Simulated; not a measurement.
# Bands of TiSe₂ along high-symmetry lines, by element

A single layer of TiSe₂ with a hexagonal cell, 3.1 Å from its lowest to its highest nuclei, a = 3.536 Å in the plane. Calculated with the PBE functional (a plane-wave cutoff of 420 eV and 18 × 18 × 1 k-points). The size of the dots shows how much of each state lies on each element, as shares of the weight projected on atoms.

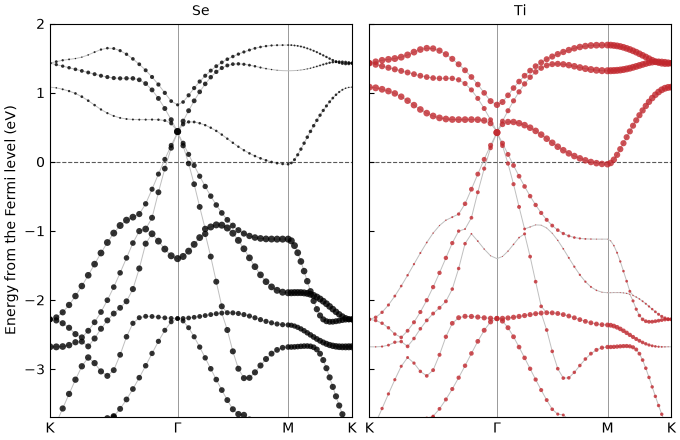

Within 0.3 eV of the Fermi level the states on these lines have 68 % of their weight on Ti and 32 % on Se. Spin–orbit coupling isn't included.

Cost of the run (SCF, bands and DOS, PBE, TiSe2, 3 atoms, k-mesh 18×18×1, cutoff 420 eV): 7.4 s of wall time on 4 threads of Arm Neoverse V2, shared host.
